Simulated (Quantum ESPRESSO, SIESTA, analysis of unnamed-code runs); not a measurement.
# H_P in BP (F-43m): levels and formation energies (SIESTA), part 2 of 3

Question: at which Fermi levels does H_P in BP (F-43m) change its charge? Model: a cell of 54 host atoms with 1 P taken out and 1 H put in.

SIESTA 5.4.2; SIESTA numerical-orbital DFT, PBEsol, DZP basis, PseudoDojo 0.4.1 potentials converted to PSML; charged supercells in a uniform background, point-charge correction with alignment at far sites.

So far. Step 2 (Band edges): The gap at this level is 1.15 eV.

**3. Relaxing each charge state**

Level of this step: SIESTA numerical-orbital DFT, PBEsol, DZP basis, PseudoDojo 0.4.1 potentials converted to PSML; relaxation of all atoms of a defect supercell at fixed charge in a uniform background (SIESTA).

Each state starts from the atoms near the defect displaced at random, so that no symmetry of the ideal site is imposed. An odd electron count needs spin polarisation, and the total moment is held fixed to keep the state apart from its neighbours in spin. Charge +1 is shown in full.

File defect.fdf:

```
SystemName                      B27P26H
SystemLabel                     defect
NumberOfSpecies                 3
NumberOfAtoms                   54
%block ChemicalSpeciesLabel
  1    5 B
  2   15 P
  3    1 H
%endblock ChemicalSpeciesLabel
LatticeConstant                 1.0 Ang
%block LatticeVectors
    -0.000009000     6.831351000     6.831351000
     6.831351000    -0.000009000     6.831351000
     6.831351000     6.831351000    -0.000009000
%endblock LatticeVectors
AtomicCoordinatesFormat         Fractional
%block AtomicCoordinatesAndAtomicSpecies
    -0.000001244    -0.000001244    -0.000001244  1
     0.250001226     0.250001226     0.250001226  2
    -0.003930282     0.002542653     0.337942726  1
     0.256088449     0.248662590     0.582273621  2
    -0.003323350    -0.001904411     0.672831953  1
     0.252607411     0.254451789     0.912121685  2
     0.005111251     0.331745121    -0.004821765  1
     0.256066665     0.580254609     0.249699765  2
    -0.000001244     0.333332089     0.333332089  1
     0.244332723     0.586674747     0.586444377  3
     0.002655196     0.327288986     0.666899296  1
     0.251859903     0.579481371     0.921744350  2
    -0.004948728     0.666502598    -0.000275305  1
     0.246040721     0.919762522     0.246696960  2
    -0.000986958     0.661208110     0.335538614  1
     0.253174771     0.911410828     0.581759840  2
     0.005238863     0.664688719     0.667938855  1
     0.250001226     0.916667893     0.916667893  2
     0.333332089    -0.000001244    -0.000001244  1
     0.583334559     0.250001226     0.250001226  2
     0.335246534     0.001566202     0.336140151  1
     0.579165724     0.252507805     0.587942383  2
     0.333332089    -0.000001244     0.666665422  1
     0.583334559     0.250001226     0.916667893  2
     0.331401780     0.337288905     0.002993917  1
     0.583502731     0.588041431     0.244440841  2
     0.331209422     0.337699191     0.335916257  1
     0.584716889     0.579506977     0.588681485  2
     0.335342163     0.333163559     0.660855574  1
     0.583334559     0.583334559     0.916667893  2
     0.333332089     0.666665422    -0.000001244  1
     0.583334559     0.916667893     0.250001226  2
     0.339341570     0.666444904     0.331008582  1
     0.583334559     0.916667893     0.583334559  2
     0.331760754     0.661408838     0.669796934  1
     0.583334559     0.916667893     0.916667893  2
     0.666665422    -0.000001244    -0.000001244  1
     0.916667893     0.250001226     0.250001226  2
     0.666665422    -0.000001244     0.333332089  1
     0.916667893     0.250001226     0.583334559  2
     0.666665422    -0.000001244     0.666665422  1
     0.916667893     0.250001226     0.916667893  2
     0.666665422     0.333332089    -0.000001244  1
     0.916667893     0.583334559     0.250001226  2
     0.663033760     0.335185608     0.330016090  1
     0.919147409     0.583553733     0.586661387  2
     0.667655529     0.329182182     0.672142521  1
     0.915964036     0.588582977     0.917152677  2
     0.666665422     0.666665422    -0.000001244  1
     0.916667893     0.916667893     0.250001226  2
     0.671514573     0.667185178     0.327875136  1
     0.910906615     0.916101041     0.586629564  2
     0.666665422     0.666665422     0.666665422  1
     0.916667893     0.916667893     0.916667893  2
%endblock AtomicCoordinatesAndAtomicSpecies
%block kgrid.MonkhorstPack
    2   0   0  0.50
    0   2   0  0.50
    0   0   2  0.50
%endblock kgrid.MonkhorstPack
XC.Functional                   GGA
XC.Authors                      PBEsol
PAO.BasisSize                   DZP
PAO.EnergyShift                 0.005 Ry
Mesh.Cutoff                     300 Ry
NetCharge                       1.0
Spin                            polarized
%block DM.InitSpin
    10   0.200
    17   0.200
    29   0.200
    33   0.200
    35   0.200
%endblock DM.InitSpin
Spin.Fix                        true
Spin.Total                      1.0
OccupationFunction              FD
ElectronicTemperature           0.01 eV
MaxSCFIterations                150
SCF.MustConverge                true
SCF.Mixer.Method                Pulay
SCF.Mixer.Weight                0.1
SCF.Mixer.History               10
SCF.DM.Tolerance                3.0e-4
SCF.H.Tolerance                 3.0e-3 eV
WriteForces                     true
Charge.Mulliken                 end
SaveRho                         true
SaveElectrostaticPotential      true
Charge.Hirshfeld                end
Charge.Voronoi                  end
MD.TypeOfRun                    Broyden
MD.Steps                        90
MD.MaxForceTol                  0.04 eV/Ang
MD.MaxDispl                     0.15 Ang
WriteCoorStep                   true
AtomCoorFormatOut               Fractional
```

On the command line:

```console
OMP_NUM_THREADS=1 siesta defect.fdf > defect.out
```

The log of the run:

```text
Version         : 5.4.2

                           ***********************
                           *  WELCOME TO SIESTA  *
                           ***********************

[...]
reinit: Reading from file defect.fdf

reinit: -----------------------------------------------------------------------
reinit: System Name: B27P26H
reinit: -----------------------------------------------------------------------
reinit: System Label: defect
reinit: -----------------------------------------------------------------------

[...]
initatom: Reading input for the pseudopotentials and atomic orbitals ----------
Species number:   1 Atomic number:    5 Label: B
Species number:   2 Atomic number:   15 Label: P
Species number:   3 Atomic number:    1 Label: H

[... pseudopotential checks and orbital generation ...]

prinput: Basis input

PAO.BasisType split

%block ChemicalSpeciesLabel
    1    5 B                       # Species index, atomic number, species label
    2   15 P                       # Species index, atomic number, species label
    3    1 H                       # Species index, atomic number, species label
%endblock ChemicalSpeciesLabel

%block PAO.Basis                 # Define Basis set
# WARNING: This information might be incomplete!
B                     2                    # Species label, number of l-shells
 n=2   0   2                         # n, l, Nzeta
   5.715      3.824
   1.000      1.000
 n=2   1   2 P   1                   # n, l, Nzeta, Polarization, NzetaPol
   7.067      4.748
   1.000      1.000
P                     2                    # Species label, number of l-shells
 n=3   0   2                         # n, l, Nzeta
   5.233      3.525
   1.000      1.000
 n=3   1   2 P   1                   # n, l, Nzeta, Polarization, NzetaPol
   6.628      4.520
   1.000      1.000
H                     1                    # Species label, number of l-shells
 n=1   0   2 P   1                   # n, l, Nzeta, Polarization, NzetaPol
   5.796      3.744
   1.000      1.000
%endblock PAO.Basis

prinput: ----------------------------------------------------------------------

coor:   Atomic-coordinates input format  =     Fractional

[...]
siesta: System type = bulk

initatomlists: Number of atoms, orbitals, and projectors:     54   694   689

[... echo of the settings ...]

siesta: k-grid: Number of k-points = 4
siesta: k-points from Monkhorst-Pack grid
siesta: k-cutoff (effective) =     9.661 Ang
siesta: k-point supercell and displacements
siesta: k-grid:     2     0     0      0.500
siesta: k-grid:     0     2     0      0.500
siesta: k-grid:     0     0     2      0.500

diag: Algorithm                                     = D&C
diag: Absolute tolerance                            =  0.100E-15
diag: Orthogonalization factor                      =  0.100E-05

superc: Internal auxiliary supercell:     3 x     3 x     3  =      27
superc: Number of atoms, orbitals, and projectors:   1458  18738  18603

                     ====================================
                        Begin Broyden opt. move =      0
                     ====================================

[...]
superc: Internal auxiliary supercell:     3 x     3 x     3  =      27
superc: Number of atoms, orbitals, and projectors:   1458  18738  18603

outcell: Unit cell vectors (Ang):
       -0.000009    6.831351    6.831351
        6.831351   -0.000009    6.831351
        6.831351    6.831351   -0.000009

outcell: Cell vector modules (Ang)   :    9.660989    9.660989    9.660989
outcell: Cell angles (23,13,12) (deg):     60.0001     60.0001     60.0001
outcell: Cell volume (Ang**3)        :    637.6034
[...]
Initializing Density Matrix...

[...]
DM filled with atomic data (user-defined):
Note: For starting DM, Qtot, Tr[D*S] =        211.00000000        212.00000000

InitMesh: MESH = 90 x 90 x 90 = 729000
InitMesh: Mesh cutoff (required, used) =   300.000   359.778 Ry

[...]
iscf     Eharris(eV)        E_KS(eV)     FreeEng(eV)     dDmax     Ef_up Ef_dn(eV) dHmax(eV)
   scf:    1    -6925.907743    -7061.239335    -7061.239343  0.919490 -5.217035 -5.936380  3.464558
[...]
scf:    2    -6929.204884    -7027.374888    -7027.382668  0.120797 -5.611824 -5.730815 18.643716
[...]
scf:    3    -7070.657323    -7071.225700    -7071.225703  0.101143 -5.276015 -5.930439  1.394955
[...]
scf:    4    -7074.744701    -7073.693534    -7073.693536  0.024868 -5.254083 -5.765292  0.965043
[...]
scf:    5    -7073.853142    -7073.823401    -7073.823403  0.009263 -5.139425 -5.656588  0.313910
[...]
scf:    6    -7073.909742    -7073.874870    -7073.874872  0.003250 -5.151902 -5.639444  0.269381
[...]
scf:    7    -7073.893787    -7073.885101    -7073.885103  0.004485 -5.136186 -5.600554  0.182698
[...]
scf:    8    -7073.888762    -7073.887179    -7073.887181  0.000948 -5.137843 -5.594776  0.102603
[...]
scf:    9    -7073.888333    -7073.887777    -7073.887779  0.000767 -5.139426 -5.588899  0.047191
[...]
scf:   10    -7073.888257    -7073.888017    -7073.888019  0.000548 -5.143804 -5.586428  0.033094
[...]
spin moment: {S} , |S| = {        0.0        0.0    1.00000 }     1.00000

SCF Convergence by DM+H criterion
[...]
====================================

[...]
Re-using DM from previous geometries...
Number of DMs in history: 1
 DM extrapolation coefficients:
1   1.00000
New DM after history re-use:

[...]
iscf     Eharris(eV)        E_KS(eV)     FreeEng(eV)     dDmax     Ef_up Ef_dn(eV) dHmax(eV)
   scf:    1    -7075.024080    -7075.019761    -7075.019761  0.000391 -4.827730 -5.354494  0.019222
[...]
scf:    2    -7075.017627    -7075.019131    -7075.019131  0.000219 -4.832553 -5.359470  0.066000
[...]
scf:    3    -7075.019956    -7075.019815    -7075.019815  0.000171 -4.828763 -5.357166  0.001983
     spin moment: {S} , |S| = {        0.0        0.0    1.00000 }     1.00000

SCF Convergence by DM+H criterion
[...]
SCF cycle converged after 3 iterations

[...]
siesta: E_KS(eV) =            -7075.0198

siesta: Atomic forces (eV/Ang):
     1   -0.001244   -0.005412    0.000786
     2    0.000335   -0.002712    0.002932
     3    0.000595    0.002543   -0.000758
     4    0.002541    0.002952    0.002806
     5    0.002058   -0.000078    0.002298
     6    0.000903    0.001725   -0.003633
     7   -0.001886   -0.002413   -0.001908
     8   -0.001910   -0.004048   -0.000298
     9   -0.001628   -0.002202    0.002529
    10   -0.003444    0.033659   -0.026158
[...]
50   -0.000451   -0.002572    0.001065
    51   -0.000436   -0.002147   -0.001409
    52    0.003091    0.002942   -0.001034
    53    0.006665    0.002016   -0.002782
    54   -0.002094   -0.001045    0.001034
   Tot   -0.000511   -0.000621   -0.000506
   Max    0.033659
   Res    0.004445    sqrt( Sum f_i^2 / 3N )
   Max    0.033659    constrained

Stress tensor Voigt[x,y,z,yz,xz,xy] (kbar):        1.37        1.33        1.34        1.82        2.11        1.65
[...]
outcoor: Relaxed atomic coordinates (fractional):
   -0.00011507   -0.00006506    0.00053573   1       1  B
    0.24995674    0.24978454    0.25045418   2       2  P
   -0.00045735    0.00024199    0.33306688   1       3  B
    0.24867338    0.25259019    0.58215734   2       4  P
   -0.00033505   -0.00006662    0.66797574   1       5  B
    0.24872819    0.25289187    0.91692299   2       6  P
   -0.00034415    0.33279250    0.00059287   1       7  B
    0.24871784    0.58163004    0.25302446   2       8  P
    0.00018977    0.33310897    0.33380615   1       9  B
    0.25131397    0.58288918    0.58551618   3      10  H
   -0.00040202    0.33250604    0.66793208   1      11  B
    0.24884076    0.58177658    0.91713798   2      12  P
   -0.00031646    0.66737805    0.00069503   1      13  B
    0.24859981    0.91692754    0.25288143   2      14  P
   -0.00035396    0.66732332    0.33314598   1      15  B
    0.24878986    0.91631821    0.58239157   2      16  P
   -0.01372575    0.67115787    0.67159167   1      17  B
    0.24959201    0.91669516    0.91710846   2      18  P
    0.33400317   -0.00042866   -0.00048675   1      19  B
    0.58377439    0.24965624    0.25011557   2      20  P
[...]
0.58354264    0.25280787    0.58213565   2      22  P
[...]
0.66715553    0.33282481    0.33303264   1      45  B
    0.91960954    0.58157834    0.58220093   2      46  P
    0.66712457    0.33263993    0.66793498   1      47  B
    0.91952189    0.58188070    0.91712113   2      48  P
    0.66616312    0.66732696   -0.00041372   1      49  B
    0.91662738    0.91662963    0.25016582   2      50  P
    0.66707142    0.66741579    0.33325440   1      51  B
    0.91950342    0.91671977    0.58214628   2      52  P
    0.66635947    0.66706763    0.66747067   1      53  B
    0.91656554    0.91667330    0.91730461   2      54  P

[...]
siesta: Final energy (eV):
siesta:  Band Struct. =   -2519.999630
siesta:       Kinetic =    3242.936323
siesta:       Hartree =     495.418674
[...]
siesta:         Exch. =   -2069.958772
siesta:         Corr. =    -281.570323
[...]
siesta:   Exch.-corr. =   -2351.529095
siesta:  Ion-electron =   -4097.065179
siesta:       Ion-ion =   -4364.780538
[...]
siesta:         Total =   -7075.019815
siesta:      Fermi_up =      -4.828763
siesta:      Fermi_dn =      -5.357166

siesta: Stress tensor (static) (eV/Ang**3):
siesta:     0.000853    0.001027    0.001319
siesta:     0.001027    0.000833    0.001139
siesta:     0.001319    0.001139    0.000837

siesta: Cell volume =        637.603445 Ang**3

siesta: Pressure (static):
siesta:                Solid            Molecule  Units
siesta:          -0.00000916         -0.00000993  Ry/Bohr**3
siesta:          -0.00084104         -0.00091172  eV/Ang**3
siesta:          -1.34749178         -1.46073750  kBar

[...]
mulliken: Qtot =      106.000

[...]
mulliken: Qtot =      105.000

Mulliken Atomic Populations:
Atom #   charge [q] valence [e]      Sz [e]  Species
     1    -0.467061    3.467061    0.002468  B
     2     0.493341    4.506659   -0.001456  P
     3    -0.463957    3.463957    0.002203  B
     4     0.523490    4.476510    0.012887  P
     5    -0.464528    3.464528    0.001551  B
     6     0.521911    4.478089    0.011819  P
     7    -0.463811    3.463811    0.002096  B
     8     0.524404    4.475596    0.012991  P
     9    -0.490183    3.490183    0.001054  B
    10    -0.115216    1.115216    0.001399  H
    11    -0.464062    3.464062    0.001016  B
    12     0.523779    4.476221    0.012962  P
    13    -0.464535    3.464535    0.001551  B
    14     0.522579    4.477421    0.012047  P
    15    -0.464078    3.464078    0.001129  B
    16     0.523559    4.476441    0.012956  P
    17    -0.399682    3.399682    0.180598  B
    18     0.498975    4.501025   -0.002654  P
    19    -0.432245    3.432245    0.017373  B
    20     0.498394    4.501606   -0.000091  P
[...]
22     0.521609    4.478391    0.011799  P
[...]
45    -0.463847    3.463847    0.002135  B
    46     0.524116    4.475884    0.012955  P
    47    -0.464596    3.464596    0.001526  B
    48     0.522084    4.477916    0.011964  P
    49    -0.431815    3.431815    0.017477  B
    50     0.498500    4.501500   -0.000114  P
    51    -0.464611    3.464611    0.001573  B
    52     0.521965    4.478035    0.011951  P
    53    -0.431354    3.431354    0.019516  B
    54     0.498129    4.501871    0.000061  P
 Total     1.000000                1.000000

[...]
Job completed
```

The steps and moves of this run count from the displaced start.

Relaxation path:

| step | energy less that of the first step (eV) | largest force (eV/Å) |
| --- | --- | --- |
| 0 | 0.0000 | 1.9050 |
| 1 | -0.8233 | 0.8921 |
| 2 | -1.0156 | 0.6191 |
| 3 | -1.0791 | 0.4301 |
| 4 | -1.1193 | 0.3119 |
| 5 | -1.1476 | 0.3995 |
| 6 | -1.1576 | 0.4511 |
| 7 | -1.1459 | 0.3563 |
| 8 | -1.1315 | 0.1498 |
| 9 | -1.1305 | 0.1113 |
| 10 | -1.1319 | 0.1234 |
| 11 | -1.1324 | 0.1293 |
| 12 | -1.1315 | 0.1169 |
| 13 | -1.1301 | 0.0900 |
| 14 | -1.1298 | 0.0693 |
| 15 | -1.1306 | 0.0539 |
| 16 | -1.1314 | 0.0502 |
| 17 | -1.1317 | 0.0536 |
| 18 | -1.1318 | 0.0569 |
| 19 | -1.1317 | 0.0545 |
| 20 | -1.1315 | 0.0428 |

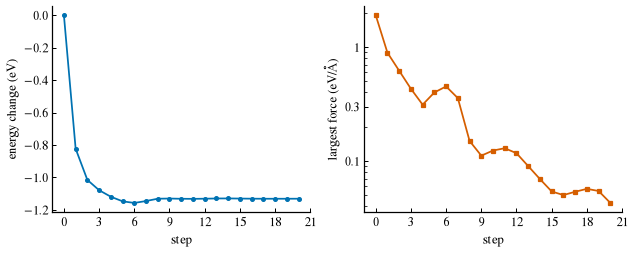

Energy and largest force along the relaxation.

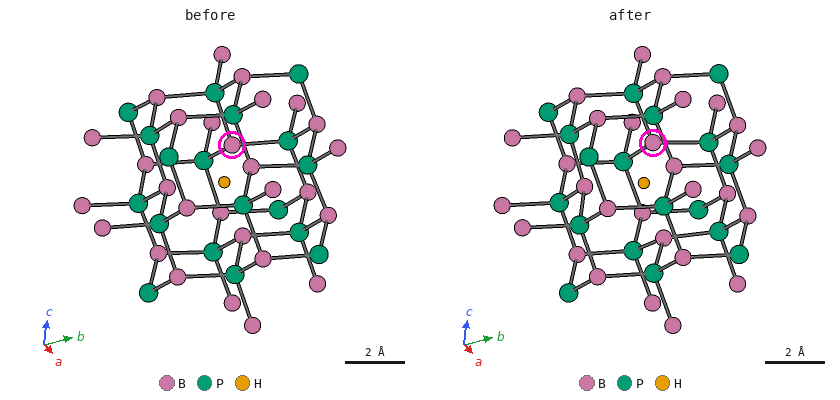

Before and after: the atoms that start within 5 Å of the centre. B17, which moves most, is ringed if it is among them.

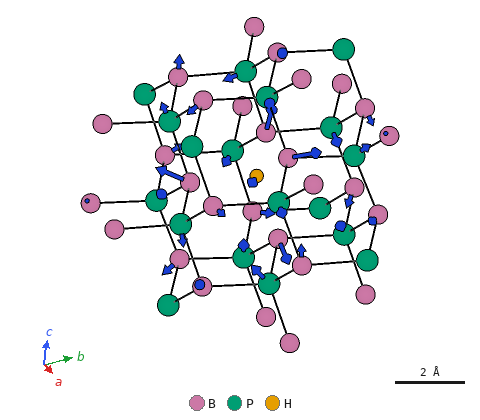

Displacements in the relaxation near the centre, exaggerated; the longest in the cell stands for 0.15 Å.

The atoms that moved most (Å):

| atom | dx | dy | dz | length |
| --- | --- | --- | --- | --- |
| B17 | 0.069 | -0.105 | -0.085 | 0.152 |
| B35 | 0.077 | 0.056 | 0.107 | 0.143 |
| B29 | -0.017 | 0.087 | -0.071 | 0.114 |
| B33 | -0.047 | -0.089 | 0.028 | 0.104 |
| P52 | -0.026 | 0.028 | 0.063 | 0.074 |
| P26 | 0.016 | 0.059 | -0.041 | 0.074 |
| P14 | 0.023 | 0.060 | -0.002 | 0.064 |
| P4 | 0.026 | -0.051 | -0.024 | 0.062 |

Neighbours of H10 at the end:

| atom | distance (Å) |
| --- | --- |
| B35 | 2.057 |
| B29 | 2.071 |
| B17 | 2.091 |
| B33 | 2.102 |
| P12 | 3.187 |
| P28 | 3.190 |
| P16 | 3.194 |
| P6 | 3.195 |
| P22 | 3.199 |
| P48 | 3.205 |
| P26 | 3.212 |
| P52 | 3.215 |
| P4 | 3.220 |
| P14 | 3.220 |
| P46 | 3.227 |
| P8 | 3.231 |

Energies on the run's own zero. States near gap, by row:

| spin | k | band | energy (eV) | filled by count |
| --- | --- | --- | --- | --- |
| up | 0 | 102 | -6.706 | 1 |
| up | 0 | 103 | -6.607 | 1 |
| up | 0 | 104 | -5.955 | 1 |
| up | 0 | 105 | -5.955 | 1 |
| up | 0 | 106 | -4.965 | 1 |
| up | 0 | 107 | -4.41 | 0 |
| up | 0 | 108 | -4.406 | 0 |
| up | 0 | 109 | -3.885 | 0 |
| up | 0 | 110 | -3.784 | 0 |
| up | 1 | 102 | -6.847 | 1 |
| up | 1 | 103 | -6.737 | 1 |
| up | 1 | 104 | -6.432 | 1 |
| up | 1 | 105 | -6.216 | 1 |
| up | 1 | 106 | -5.441 | 1 |
| up | 1 | 107 | -4.682 | 0 |
| up | 1 | 108 | -4.542 | 0 |
| up | 1 | 109 | -3.926 | 0 |
| up | 1 | 110 | -3.146 | 0 |
| down | 0 | 101 | -6.687 | 1 |
| down | 0 | 102 | -6.687 | 1 |
| down | 0 | 103 | -6.581 | 1 |
| down | 0 | 104 | -5.921 | 1 |
| down | 0 | 105 | -5.921 | 1 |
| down | 0 | 106 | -4.616 | 0 |
| down | 0 | 107 | -4.079 | 0 |
| down | 0 | 108 | -4.072 | 0 |
| down | 0 | 109 | -3.857 | 0 |
| down | 1 | 101 | -7.042 | 1 |
| down | 1 | 102 | -6.831 | 1 |
| down | 1 | 103 | -6.723 | 1 |
| down | 1 | 104 | -6.391 | 1 |
| down | 1 | 105 | -6.192 | 1 |
| down | 1 | 106 | -5.056 | 0 |
| down | 1 | 107 | -4.326 | 0 |
| down | 1 | 108 | -4.175 | 0 |
| down | 1 | 109 | -3.907 | 0 |

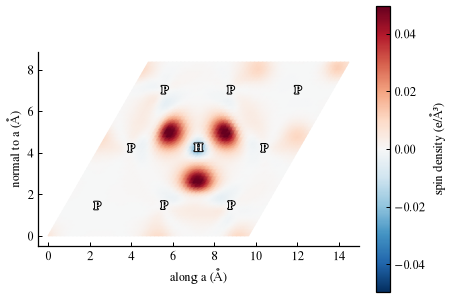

Spin density in the ac plane at fractional y = 0.583, through the centre, with atoms of P and H within 0.45 Å of it.

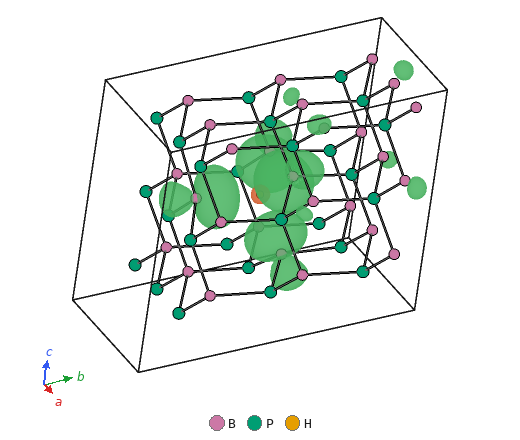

Surfaces of spin density = ±0.013 e/Å³, which hold about 50 % of the integral of its size. The two colours are the two signs.

[end of part 2 of 3]

[Logs are printed without paths, hosts, clocks, repeated set-up lines and the standing remarks that a program may print on its own settings, such as how far it seeks lower states.]

[Hosts, paths, dates, database ids (printed as entryN), source tags and the programs' standing remarks are cut or masked in the printed files.]

[For some hosts the program warned that the k-mesh of the response run may be too coarse for force constants and the static dielectric constant; such warnings are not shown here.]

[Charge tables in the logs are Mulliken or Hirshfeld populations, whose sizes and signs can differ; where basis functions stand at a vacancy, SIESTA counts their charge against the missing atom's valence.]

[In relaxation paths of CP2K, step 0 can be the structure after the first move, since the trajectory file begins there, and the last row can be the final structure solved once more.]

[This study's Quantum ESPRESSO runs used version 7.5.]
